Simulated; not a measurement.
# Band structure of HfO₂

HfO₂ (space group Fm3̄m, No. 225), with a = 5.044 Å. These bands were calculated with the PBEsol functional (a plane-wave cutoff of 600 eV and 6 × 6 × 6 k-points). Dots are the computed points. Zero is the top of the valence band.

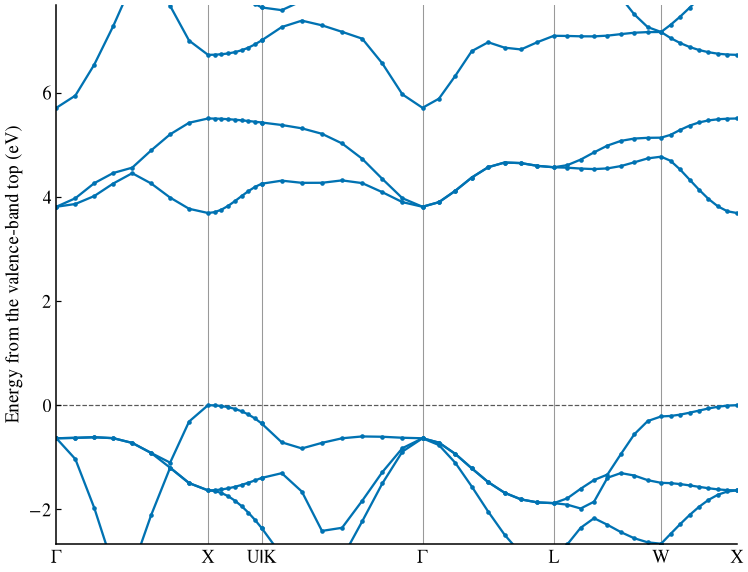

Both band edges lie at X on this path. The smallest gap on the path, 3.69 eV, is a vertical one to within 0.01 eV. PBEsol as a rule gives too small a gap, so the measured one is probably larger. The run leaves out spin–orbit coupling, which for Hf splits and shifts bands noticeably. Pure HfO₂ takes this form only at high temperature.

Cost of the run (SCF, dense-mesh levels and bands, from a saved state, PBEsol, HfO2, 3 atoms, k-mesh 6×6×6, cutoff 600 eV, dense mesh 18×18×18): 2.8 s of wall time on 4 threads of Arm Neoverse V2, shared host. The earlier runs whose files it reads are not counted.
